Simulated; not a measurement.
# AgBr (Fm-3m): heat capacity C_V against temperature, fitted and tested on a withheld row

The database entry behind the starting cell differs from later determinations by our own check (about 0.6 % short of the room-temperature cell), so it need not match the best structure at ambient conditions.

System: AgBr (Fm-3m), 1 Ag and 1 Br in the cell. Cell as run: a = 4.130, b = 4.130, c = 4.130 Å, angles 60.0, 60.0, 60.0°, 2 atoms. From the study “AgBr (Fm-3m): from the cell to its phonons”.

Method: DFT PBE, scalar-relativistic, plane waves, PAW. Settings shared by all rows: cutoff 420 eV, 8×8×8 k-mesh, 4×4×4 q-mesh, fixed occupations. Without the field, the optical modes at Γ form one degenerate level at 68 cm⁻¹. With the macroscopic field of the longitudinal modes the top of the zone-centre spectrum lies at 115 cm⁻¹, against 68 cm⁻¹ without it. These are harmonic frequencies at zero temperature: anharmonic shifts, linewidths and thermal expansion are left out.

Harmonic thermodynamic functions per atom, from the density of states. Interpolated from a 4×4×4 q mesh.

The table, with one value held back:

```
temperature (K)  heat capacity C_V (J/mol-atom/K)
              0                              0.00
             50                             18.32
            100                             22.88
            200                                 ?
            300                             24.70
            400                             24.80
            500                             24.85
            600                             24.88
            700                             24.90
            800                             24.91
            900                             24.91
           1000                             24.92
```

Q: What heat capacity C_V should the row at temperature = 200 K hold? Fit a suitable law to the other rows.

**Law.** At high temperature the harmonic heat capacity approaches 3R as C_V = 3R (1 − Θ²/20T² + b/T⁴), a parabola in 1/T², with Θ the second-moment Debye temperature. Only rows above 0.85 × 3R are used. In symbols, C_V = c0 + c1 w + c2 w², w = 10⁴/T², with heat capacity C_V in J/mol-atom/K.

**Fit.** Least squares on 9 rows gives c0 = 24.9411, c1 = -2.2086 and c2 = 0.14745.

| temperature (K) | w | computed | fit | computed − fit |
| --- | --- | --- | --- | --- |
| 100 | 1 | 22.88 | 22.880 | 0.000 |
| 300 | 0.11111 | 24.70 | 24.698 | 0.002 |
| 400 | 0.0625 | 24.80 | 24.804 | -0.004 |
| 500 | 0.04 | 24.85 | 24.853 | -0.003 |
| 600 | 0.027778 | 24.88 | 24.880 | 0.000 |
| 700 | 0.020408 | 24.90 | 24.896 | 0.004 |
| 800 | 0.015625 | 24.91 | 24.907 | 0.003 |
| 900 | 0.012346 | 24.91 | 24.914 | -0.004 |
| 1000 | 0.01 | 24.92 | 24.919 | 0.001 |

The intercept, 24.94, stands against 3R = 24.94 J/(mol K). From the linear term, Θ = √(−20 × 10⁴ c1 / c0) = 133 K.

**Prediction.** At temperature = 200 K, w = 0.25, so the law predicts 24.398 J/mol-atom/K. The computed value is 24.40 J/mol-atom/K, within one unit of its last digit of the prediction. The row lies between fitted rows, so this is an interpolation. The miss is of the size of the rounding of the printed values.

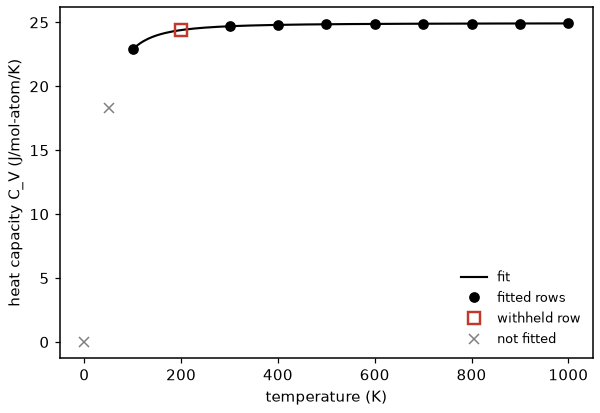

The rows, the fitted law and the withheld row.

Run time: 87 s on 4 threads of Arm Neoverse V2, shared host (DFPT phonons, PBE, AgBr, 2 atoms, k-mesh 8×8×8, cutoff 420 eV, q-mesh 4×4×4).

[Logs are printed without paths, hosts, clocks, repeated set-up lines and the standing remarks that a program may print on its own settings, such as how far it seeks lower states.]

[Hosts, paths, dates, database ids (printed as entryN), source tags and the programs' standing remarks are cut or masked in the printed files.]
